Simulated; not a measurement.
# Resistivity of Pd from phonon scattering

Palladium (Pd) in the cubic space group Fm3̄m, with a = 3.945 Å. Computed with PBE: phonons by linear response on 8 × 8 × 8 wavevectors and couplings interpolated to a 44 × 44 × 44 mesh, at the computed lattice constants.

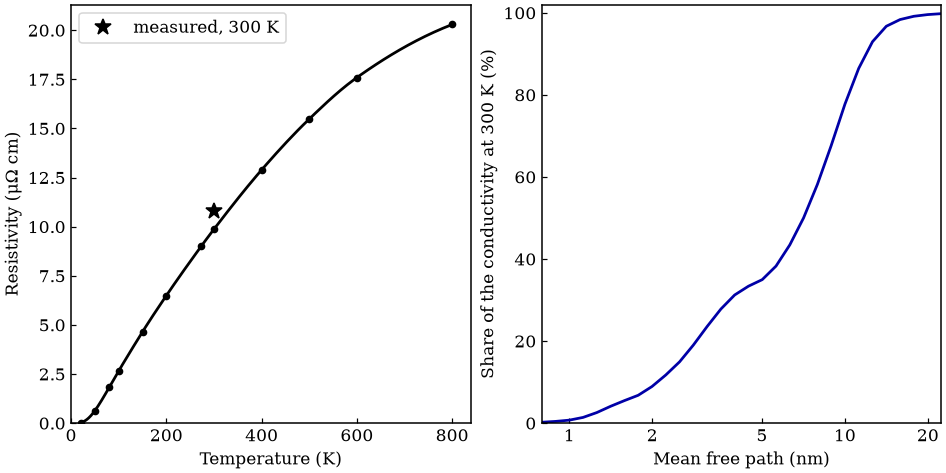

At 300 K scattering by phonons gives 9.87 μΩ cm. The measured resistivity of Pd is 10.8 μΩ cm, so the calculation is 9 % too low. Between 20 and 50 K the resistivity rises as T to the power 3.4: fewer phonons are excited, and those that are scatter electrons through small angles. At 300 K electrons with mean free paths under 7.1 nm carry half of the current; wires thinner than that conduct clearly worse than the bulk. Impurities, defects and surfaces, which add to the resistivity of a real sample, are left out.

Run time: 7.3 min on 1 × NVIDIA GB200 with 16 threads of Arm Neoverse V2, shared host (DFPT phonons and electron-phonon coupling, PBE, Pd, 1 atom, k-mesh 24×24×24, cutoff 420 eV, q-mesh 8×8×8, dense mesh 44×44×44).
